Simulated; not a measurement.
# Optical response of CuI

Marshite (CuI), cubic, space group F4̄3m (No. 216), with a = 6.063 Å. The response was computed with PBEsol, for independent particles, on a mesh of 10 × 10 × 10 k-points with the bands interpolated in between, with Gaussian lines of 0.17 eV full width.

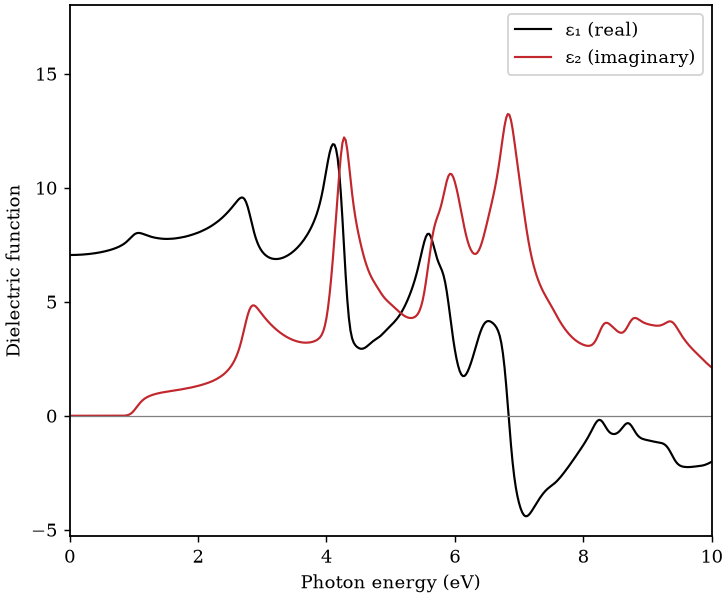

**What refractive index does the plot give for light well below the gap?** √7.05 = 2.66.

**At which photon energy is ε₂ largest?** At 6.8 eV.

Excitons are missing, so measured absorption is stronger near its onset. Local fields are left out too. PBEsol as a rule gives too small a gap, while the missing spin–orbit coupling, sizeable for I, as a rule widens it.

Cost of the run (SCF, optical response and bands, PBEsol, CuI, 2 atoms, k-mesh 6×6×6, cutoff 420 eV, dense mesh 10×10×10): 26 s of wall time on 4 threads of Arm Neoverse N1, shared host.
